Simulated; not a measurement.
**SnSe2 (P-3m1): spin-orbit coupling beyond the local functionals**

Aim: the spin-orbit change of the gap of SnSe2 (P-3m1).

Calculated with an electronic-structure code; density functionals with and without spin-orbit coupling, plane waves, PAW.

**The experiments to reproduce.**

- Gap 1.21 ± 0.04 eV: quasiparticle gap from STS band edges on large flat area; scanning tunneling spectroscopy, log dI/dV edge fit; 77.6 K; bulk crystal (n-type SnSe2 region of partially converted crystal) (“Lateral heterostructures formed by thermally converting n-type SnSe2 to p-type SnSe”, 2018, arxiv:1804.01202).

- Gap 1 eV: indirect gap from optical absorption (approximate); optical absorption; bulk crystal (quoted in “Lateral heterostructures formed by thermally converting n-type SnSe2 to p-type SnSe”, 2018, arxiv:1804.01202).

- Gap 1.207 eV: direct band-edge excitonic transition; piezoreflectance; 300 K; bulk crystal (CVT-grown single crystal) (“Temperature Dependent Excitonic Transition Energy and Enhanced Electron-Phonon Coupling in Layered Ternary SnS2-xSex Semiconductors with Fully Tunable Stoichiometry”, 2021, pmc:8069899).

Most raw output is cut from this account.

### 1. Set-up

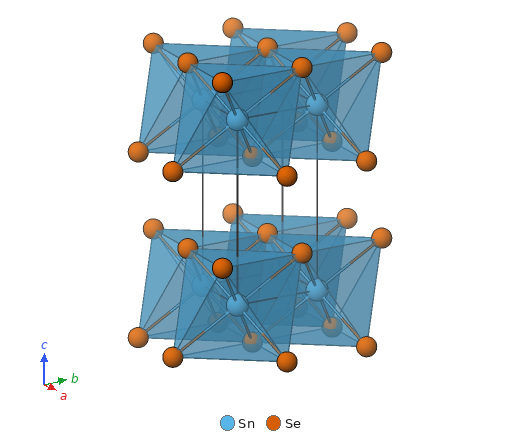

The cell as given, slightly off an axis (tin blue, selenium orange). Some periodic images of atoms are drawn too.

Geometry: measured cell, ions relaxed with PBE. The runs that relaxed it are not among those shown.

### 2. HSE06, 6×6×2 mesh

This step: DFT, HSE06, plane waves, PAW; PAW set soft_1.

Input file input.yaml:

```yaml
crystal:
  lattice:
    - [3.811, 0.0, 0.0]
    - [-1.9055, 3.3004228138, 0.0]
    - [0.0, 0.0, 6.136]
  atoms:
    - { symbol: Sn, position: [0.0, 0.0, 0.0] }
    - { symbol: Se, position: [0.3333333333, 0.6666666667, 0.2614399677] }
    - { symbol: Se, position: [0.6666666667, 0.3333333333, 0.7385600323] }
kpoints:
  mp_grid: { grid: [6, 6, 2] }
  band_path:
    path:
      - [0.0, 0.0, 0.0]
      - [0.5, 0.0, 0.0]
      - [0.33333333, 0.33333333, 0.0]
      - [0.0, 0.0, 0.5]
      - [0.5, 0.0, 0.5]
      - [0.33333333, 0.33333333, 0.5]
      - [0.0833333333, 0.0833333333, 0.0]
      - [0.5, 0.0, 0.35]
    npoints: 1
hamiltonian:
  xc: hse06
  pseudopotentials: { kind: paw, paw: { folder: soft_1 } }
scf:
  occupations: { method: fixed }
  n_extra_bands: 5
output:
  eigenvalues: true
```

Started as:

```
dft run input.yaml --threads 3 --pin off --max-ram 92160MiB --backend cuda --events-out ev --progress --plain --runs-dir out --devices 1 --max-vram 13GiB
```

Wall time 27 s (1 × NVIDIA H100 80GB HBM3 (shared by 6 runs) with 3 threads of AMD EPYC 7R13 (Zen 3), shared host); peak memory 1.2 GiB; 24 s of CPU time.

Numbers from this step:

```yaml
gap: 1.166 eV
valence_top_at: k = (0.083, 0.083, 0.000)
conduction_bottom_at: k = (0.500, 0.000, 0.350)
least_direct_gap: 1.870 eV
exact_exchange_fraction: 0.25
```

The gap is indirect, with the least direct gap 0.70 eV higher.

### 3. HSE06+SOC, 6×6×2 mesh

Spin-orbit coupling can split or shift the edges; a non-collinear run measures by how much.

This step: DFT, HSE06 with spin-orbit coupling, plane waves, PAW; PAW set soft_1.

input.yaml: that of step 2 with these lines changed.

```diff
@@ -24,7 +24,14 @@
   xc: hse06
-  pseudopotentials: { kind: paw, paw: { folder: soft_1 } }
+  pseudopotentials: { kind: paw_fr, paw: { folder: soft_1 } }
 scf:
-  occupations: { method: fixed }
-  n_extra_bands: 5
+  occupations: { method: fermi_dirac, width: 0.02 }
+  n_extra_bands: 10
+magnetization:
+  noncollinear: true
+  spin_orbit: true
 output:
   eigenvalues: true
+  write_density: true
+  write_potential: true
+  elf: true
+  volumetric_format: npy
```

Run time: 74 s. Hardware: 1 × NVIDIA H100 80GB HBM3 (shared by 6 runs) with 3 threads; peak memory 1.9 GiB; 2.2 min of CPU time.

This step gave:

| Quantity | Value |
| --- | --- |
| gap | 1.140 eV |
| valence top at | k = (0.083, 0.083, 0.000) |
| conduction bottom at | k = (0.500, 0.000, 0.350) |
| least direct gap | 1.784 eV |
| exact-exchange fraction | 0.25 |

The gap stands −0.03 eV against HSE06.

### 4. Together

Times are wall times on 1 × NVIDIA H100 80GB HBM3 (shared by 6 runs) with 3 threads of AMD EPYC 7R13 (Zen 3), shared host, good to a factor of about two.

```
level  gap (eV)  with coupling (eV)  change (eV)  time  with coupling
HSE06      1.17                1.14        −0.03  27 s           74 s
```

### 5. What came out

* HSE06: 1.17 eV
* HSE06+SOC: 1.14 eV

**Reading.** Spin-orbit coupling changes the gap by −0.03 eV and the least direct gap by −0.09 eV. Against experiment, by HSE06+SOC: the gap of 1.14 eV lies −0.07 eV from the measured 1.21 ± 0.04 eV (electronic, 77.6 K, 2018); the gap of 1.14 eV lies +0.14 eV from the measured 1 eV (indirect, quoted 2018); the gap of 1.14 eV lies −0.07 eV from the measured 1.207 eV (exciton, 300 K, 2021). An exciton line or allowed optical edge lies below the quasiparticle gap by the binding energy; a forbidden edge can push the onset above it. The lattice is static and excitons are left out.

[Paths, hosts, dates, memory and timing lines, banners, echoed tables and standing remarks are left out of the program output.]

[Logs are printed without paths, hosts, clocks, repeated set-up lines and the standing remarks that a program may print on its own settings, such as how far it seeks lower states.]

[Runs of the session that timed out or met a known fault of the program may be left out.]

[Cells called generated may have been cut or substituted from an entry of the Crystallography Open Database or the Materials Project.]

[Hosts, paths, dates, database ids (printed as entryN), source tags and the programs' standing remarks are cut or masked in the printed files.]
